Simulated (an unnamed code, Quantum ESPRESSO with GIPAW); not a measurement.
# AlCl3: relaxing the structure ahead of an NMR calculation

Aim: relax the atoms and cell of AlCl3 and see how far that moves its NMR shieldings.

The geometry is computed with Quantum ESPRESSO with GIPAW 8.0dev (patched build); DFT, PBEsol, plane-wave PAW (pslibrary 1.0.0 recipes), relaxation.

### Step 1. The structure

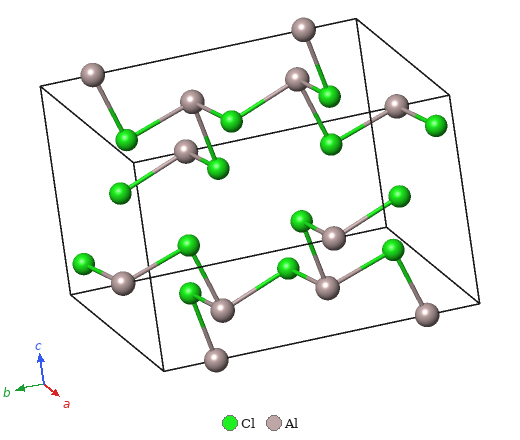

The cell as given, from a free direction (chlorine green, aluminium light grey). This picture shows the conventional cell, with its axes. Some periodic images of atoms are drawn too.

### Step 2. A first single point

This run solves the electrons self-consistently at fixed geometry.

input.yaml reads:

```yaml
crystal:
  lattice:
    - [2.957, -5.117, 0.0]
    - [2.957, 5.117, 0.0]
    - [-1.9253310823, 0.0, 5.8387502279]
  atoms:
    - { symbol: Cl, position: [0.7853, 0.7853, 0.7737] }
    - { symbol: Cl, position: [0.2147, 0.2147, 0.2263] }
    - { symbol: Cl, position: [0.42689, 0.06951, 0.7752] }
    - { symbol: Cl, position: [0.93049, 0.57311, 0.2248] }
    - { symbol: Cl, position: [0.57311, 0.93049, 0.2248] }
    - { symbol: Cl, position: [0.06951, 0.42689, 0.7752] }
    - { symbol: Al, position: [0.1662, 0.8338, 0.0] }
    - { symbol: Al, position: [0.8338, 0.1662, 0.0] }
kpoints:
  mp_grid: { grid: [4, 4, 3] }
scf:
  occupations: { method: fermi_dirac, width: 0.02 }
hamiltonian:
  xc: pbesol
output:
  forces: true
  stress: true
  efg: { quadrupole_moments_barn: { Cl: -0.08112, Al: 0.1466 } }
  write_density: true
  write_potential: true
  elf: true
  volumetric_format: npy
```

Launch:

```
> dft run input.yaml --threads 4 --pin off --max-ram 8192MiB --backend cpu --events-out ev --progress --plain --runs-dir out
```

Numbers of over 12 decimals in the logs are rounded to 6 here.

The log of the run:

```text
Engine: dft, x86_64-unknown-linux-gnu
Pseudopotentials: kind: paw
Pseudopotential: Cl, paw, valence charge 7, recommended cutoff 420 eV (normal), Cl.paw
Pseudopotential: Al, paw, valence charge 3, recommended cutoff 420 eV (normal), Al.paw
Functional definition: PBEsol
  exchange = pbesol_x
  correlation = pbesol_c
Crystal: 8 atoms, lattice volume = 176.692 Å³
Basis set: ecut = 420 eV, 3431 PW (Γ), exchange–correlation on 80×80×90 points (8 copies of the dense FFT grid, shifted against one another)
Bands: 32, of which v1, the nominal top of the filled ones, is band 24 counted from 1 (23 counted from 0)
Symmetry: 4 space group operations
Space group: C2/m (ITA 12), of the structure as read, at distance tolerance 5.6e-5 Å
k-points: 17 of 48
Non-local potential: Cl, projectors of the file, l = 0: 2, l = 1: 2, l = 2: 2
Non-local potential: Al, projectors of the file, l = 0: 2, l = 1: 2, l = 2: 1
PAW form: soft (Blöchl's): semilocal exchange-correlation on the pseudo side does not see the compensation charge
PAW frozen core: Cl, regenerated for the run's functional, and the local potential with it (the file was generated under x = pbe(κ = 0.804, μ = 0.219515), c = pbe(β = 0.066725))
PAW frozen core: Al, regenerated for the run's functional, and the local potential with it (the file was generated under x = pbe(κ = 0.804, μ = 0.219515), c = pbe(β = 0.066725))
PAW one-centre angular grid: Cl, 110 points (default); XC on 64 Gauss nodes
PAW one-centre angular grid: Al, 110 points (default); XC on 64 Gauss nodes
Initial density: superposition of atomic densities (neutral atoms: chi_scale 0, normalization atom), corrected by the library's trained network
Initial wavefunctions: pseudopotential atomic-orbital guess
Functional: x = pbesol(κ = 0.804, μ = 0.123457), c = pbesol(β = 0.046)
SCF iter   1: F=—  HF=-7426.243001 eV  |F-HF|=—  |Δ(HF+E_count)|=         —  Δρ=4.01e-3  dr2=3.69e-2  ethr=1.77e-3  ⟨swp⟩=9.7  Hψ=3211  notcnv=0
preconditioner: auto → Resta (q_TF=auto, 2.196 Å⁻¹)  ε∞=3.4  [insulator: Δε(μ)=5.162 eV  Ē_g=12.518 eV  σ=0.020 eV  W_gap=1.00  n_scr=32 (ndim 8)  ℏωp=19.4 eV  f_vac=0.036  D(μ)=0.00/eV (n_scr^D=0)  ε∞_Penn≈3.4]
SCF iter   2: F=—  HF=-7426.234048 eV  |F-HF|=—  |Δ(HF+E_count)|=   8.95e-3  Δρ=1.73e-3  dr2=6.17e-3  ethr=7.68e-5  ⟨swp⟩=2.6  Hψ=1131  notcnv=0  defer=44
SCF iter   3: F=—  HF=-7426.233206 eV  |F-HF|=—  |Δ(HF+E_count)|=   8.42e-4  Δρ=4.19e-4  dr2=3.02e-4  ethr=1.29e-5  ⟨swp⟩=2.0  Hψ=889  notcnv=0  defer=44
SCF iter   4: F=—  HF=-7426.233225 eV  |F-HF|=—  |Δ(HF+E_count)|=   1.88e-5  Δρ=1.45e-4  dr2=4.79e-5  ethr=6.29e-7  ⟨swp⟩=2.0  Hψ=795  notcnv=0  defer=44
SCF iter   5: F=—  HF=-7426.233263 eV  |F-HF|=—  |Δ(HF+E_count)|=   3.83e-5  Δρ=3.82e-5  dr2=4.75e-6  ethr=9.97e-8  ⟨swp⟩=2.0  Hψ=872  notcnv=0  defer=44
SCF iter   6: F=—  HF=-7426.233264 eV  |F-HF|=—  |Δ(HF+E_count)|=   1.17e-6  Δρ=6.46e-6  dr2=1.21e-7  ethr=9.90e-9  ⟨swp⟩=2.0  Hψ=788  notcnv=0  defer=44
SCF iter   7: F=-7426.233264 eV  HF=-7426.233264 eV  |F-HF|=2.43e-9  |Δ(HF+E_count)|=   1.44e-7  Δρ=1.62e-6  dr2=9.35e-9  ethr=2.08e-10  ⟨swp⟩=14.4  Hψ=3935  notcnv=0
SCF 1 converged in 7 iterations: F = -7426.233264 eV  dr2 = 9.35e-9
[...]
SCF converged after 7 iterations
Free energy (F): -7426.233264 eV
Harris-Foulkes:  -7426.233264 eV  (|F-HF|=2.43e-9)
Internal energy: -7426.233264 eV  (E = F + TS)
E sigma→0 (E₀):  -7426.233264 eV
Fermi energy:    4.752174 eV
--- Per-component energies (eV) ---
  E_band       = -135.559183
  E_kinetic    = 1019.118236
  E_local      = -1569.616203  (includes V_loc(G=0)·N_el)
  E_nonlocal   = 191.896580
  E_hartree    = 501.318993
  E_xc         = -716.675659
  E_vxc        = -789.466231  (∫ρ·V_xc dr)
  E_paw        = -4759.445508  (= ΣΔE_a)
  E_vpaw       = 9.870898  (= ΣTr[D̂ρ^β])
  E_aug_tail   = 0.000559  (compensation charges beyond the density's cutoff)
  E_ewald      = -2093.339134
  E_core_change = 0.508871  (= ΣΔE_core)
  E_smearing   = -0.000000  (= −TS)
  E_closure    = 0.000000  (closes the sum)
  Σ components = -7426.233264   (vs F -7426.233264, Δ=0.00e0)
--- Forces (eV/Å), atoms counted from 1 ---
  atom   1  Cl    -0.05277733     0.00000000    -0.11645108
  atom   2  Cl     0.05277733     0.00000000     0.11645108
  atom   3  Cl     0.01858789     0.02603090    -0.08894300
  atom   4  Cl    -0.01858789     0.02603090     0.08894300
  atom   5  Cl    -0.01858789    -0.02603090     0.08894300
  atom   6  Cl     0.01858789    -0.02603090    -0.08894300
  atom   7  Al     0.00000000    -0.05196375     0.00000000
  atom   8  Al     0.00000000     0.05196375     0.00000000
  max |Σ_I F_I| component: 1.39e-17 eV/Å
--- Stress (GPa, compression-positive) ---
        0.720949       0.000000       0.045487
        0.000000       0.803467       0.000000
        0.045488       0.000000       1.417041
  P = ⅓ Tr σ = 0.9805 GPa (9.805 kbar)
--- PAW observables at the nuclei: V_zz in 10²¹ V/m², potentials from the cell's mean, atoms counted from 1 ---
  atom   1  Cl V_zz =   -11.815015   η = 0.6341   by run symmetry: allowed   C_q = +23.1748 MHz
            electrostatic potential = -1773.227401 V   contact ρ = none
  atom   2  Cl V_zz =   -11.815015   η = 0.6341   by run symmetry: allowed   C_q = +23.1748 MHz
            electrostatic potential = -1773.227401 V   contact ρ = none
  atom   3  Cl V_zz =   -11.783020   η = 0.6541   by run symmetry: allowed   C_q = +23.1121 MHz
            electrostatic potential = -1773.248081 V   contact ρ = none
  atom   4  Cl V_zz =   -11.783020   η = 0.6541   by run symmetry: allowed   C_q = +23.1121 MHz
            electrostatic potential = -1773.248081 V   contact ρ = none
  atom   5  Cl V_zz =   -11.783020   η = 0.6541   by run symmetry: allowed   C_q = +23.1121 MHz
            electrostatic potential = -1773.248081 V   contact ρ = none
  atom   6  Cl V_zz =   -11.783020   η = 0.6541   by run symmetry: allowed   C_q = +23.1121 MHz
            electrostatic potential = -1773.248081 V   contact ρ = none
  atom   7  Al V_zz =    +0.071423   η = 0.2449   by run symmetry: allowed   C_q = +0.2532 MHz
            electrostatic potential = -1223.323475 V   contact ρ = none
  atom   8  Al V_zz =    +0.071423   η = 0.2449   by run symmetry: allowed   C_q = +0.2532 MHz
            electrostatic potential = -1223.323475 V   contact ρ = none
--- Band table (eV; the first three rows and the last of 17) ---
  k-point 0: bands = [... 20 lower, 1.8049, 1.9176, 1.9243, 1.9571, 7.5063, 7.6359, 9.1258, 10.0735, ... 4 higher]
  k-point 1: bands = [... 20 lower, 1.7823, 1.7992, 1.8806, 1.8917, 7.6327, 8.1178, 9.1813, 10.1018, ... 4 higher]
  k-point 2: bands = [... 20 lower, 1.4854, 1.7044, 1.8223, 1.9731, 7.8376, 8.0219, 9.7149, 9.8976, ... 4 higher]
  k-point 16: bands = [... 20 lower, 1.4422, 1.4606, 1.7020, 1.9106, 7.6154, 8.1941, 9.8337, 9.9290, ... 4 higher]
```

Wall time 2.2 s (4 threads of Intel Xeon Platinum 8259CL at 2.50GHz (Skylake/Cascade Lake), shared host); peak memory 0.59 GiB.

Reading the cycles: dr2 is the Hartree energy of the density residual (eV), the measure of convergence; HF is the Harris–Foulkes estimate of the energy, which meets the free energy F at convergence.

| Property | Result |
| --- | --- |
| free energy | -7426.2333 eV |
| Fermi energy | 4.752 eV |
| gap by band count | 5.230 eV |
| electrons | 48 |
| symmetry operations | 4 |
| pressure | 0.9805 GPa |
| gap on the k-mesh | 5.230 eV |

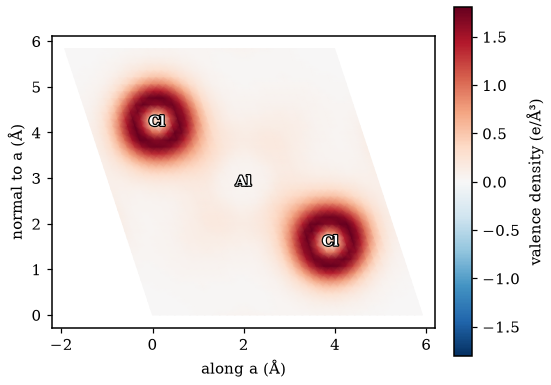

Valence density in the ac plane of the conventional cell at fractional y = 0.166, with atoms of Cl and Al within 0.2 Å of it. It is the smooth field of the valence electrons, not physical close to the nuclei. The map starts off the cell's origin, so that atoms lie inside it.

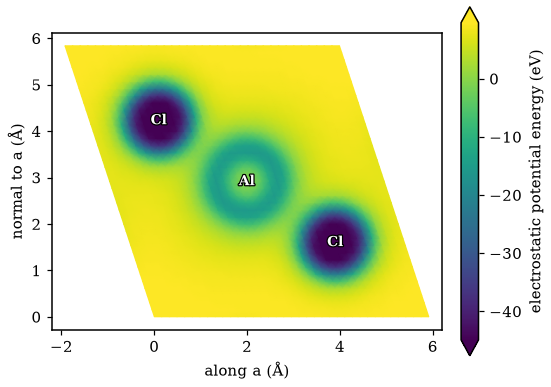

Electrostatic potential energy in the ac plane of the conventional cell at fractional y = 0.166, with atoms of Cl and Al within 0.2 Å of it. With pseudopotentials it is smooth inside the atoms' cores, unlike the true potential. The map starts off the cell's origin, so that atoms lie inside it.

At this level the gap is 5.23 eV on the k-mesh of the self-consistent run, which can miss the band edges.

[end of part 1 of 2]

[Banner, clock, file and message-heading lines were taken out of the pw.x and gipaw.x logs.]

[Logs are printed without paths, hosts, clocks, repeated set-up lines and the standing remarks that a program may print on its own settings, such as how far it seeks lower states.]

[Hosts, paths, dates, database ids (printed as entryN), source tags and the programs' standing remarks are cut or masked in the printed files.]
